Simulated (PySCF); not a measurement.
# S2O (Disulfur monoxide): HF/aug-cc-pVDZ

Aim: the vertical ionisation energy of S2O (Disulfur monoxide) at HF/aug-cc-pVDZ, from 2 runs. The job is set up through a Python script.

The results are computed with PySCF 2.14.0.

**The experiment to reproduce.**

NIST CCCBDB quotes, for the gas: dipole moment 1.47 D.

The results are compared with them further down.

## (1) The molecule

S2O has 3 atoms, charge 0, and is taken as a singlet. As SMILES, `O=S=S`. Geometry: relaxed at PBE0-D4/def2-TZVP.

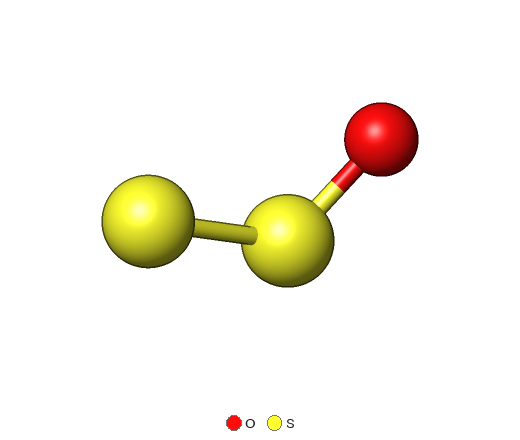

Viewed from a chosen angle; oxygen red, sulfur yellow.

## (2) A single-point energy at HF/aug-cc-pVDZ

File job.py:

```python
from pyscf import gto, scf

mol = gto.M(
    atom=[
    ('O', (0.451630, 1.204020, 0.493170)),
    ('S', (0.529120, -0.205510, 0.148940)),
    ('S', (-0.980740, -0.998510, -0.642110)),
],
    verbose=3,
    basis='aug-cc-pvdz',
    max_memory=1860,
)

myscf = scf.RHF(mol)
myscf.conv_tol = 1e-10
myscf.kernel()
if not myscf.converged:
    myscf = myscf.newton().run(myscf.mo_coeff, myscf.mo_occ)

e_tot = myscf.e_tot
print(f'total energy: {e_tot:.8f} hartree')
```

Launch:

```
$ OMP_NUM_THREADS=1 python job.py
```

The log of the run:

```text
converged SCF energy = -869.869357693629
total energy: -869.86935769 hartree
```

Run time: 1.4 s. Hardware: 1 thread of Arm Neoverse V1, shared host; peak memory 0.13 GiB.

## (3) The doublet cation at the same level

File input.xyz:

```xyz
3
OS2
O      0.451630     1.204020     0.493170
S      0.529120    -0.205510     0.148940
S     -0.980740    -0.998510    -0.642110
```

File input.py:

```python
from pyscf import gto

mol = gto.M(
    atom='input.xyz',
    verbose=3,
    charge=1,
    max_memory=1860,
    basis='aug-cc-pvdz',
    spin=1,
)

calc0 = mol.UHF()
calc0.conv_tol = 1e-10
calc0.kernel()
if not calc0.converged:
    calc0 = calc0.newton().run(calc0.mo_coeff, calc0.mo_occ)

etot = calc0.e_tot
print('Final energy', etot)
```

Launch:

```
$ OMP_NUM_THREADS=1 python input.py
```

The log of the run:

```text
converged SCF energy = -869.517145218958  <S^2> = 0.77948336  2S+1 = 2.0292692
Final energy -869.5171452189577
```

Wall time 2.5 s (1 thread of Arm Neoverse V1, shared host); peak memory 0.15 GiB.

## (4) Outcome

Level: HF/aug-cc-pVDZ.

| quantity | value |
| --- | --- |
| singlet S2O: total energy | -869.86936 Eh |
| singlet S2O: dipole moment | 1.78 D |
| singlet S2O: HOMO energy | -11.07 eV |
| singlet S2O: LUMO energy | -0.84 eV |
| singlet S2O: HOMO–LUMO gap | 10.23 eV |
| doublet cation: total energy | -869.51715 Eh |
| doublet cation: HOMO energy (highest over α and β) | -18.58 eV |
| doublet cation: LUMO energy (lowest over α and β) | -8.26 eV |
| doublet cation: ⟨S²⟩ | 0.779 |
| vertical ionisation energy (to the doublet cation) | 9.584 eV |

**Reading.** Removing an electron at fixed nuclei costs 9.58 eV (221 kcal/mol). The negative HOMO energy of the first species, 11.07 eV, lies 1.48 eV above that difference. At HF/aug-cc-pVDZ: The measured dipole moment is 1.47 D (NIST CCCBDB); the computed value is 0.31 D (21 %) too high. Mulliken charges (doublet cation) run from -0.60 on O1 to +1.18 on S2; in a basis this large or diffuse they mean little.
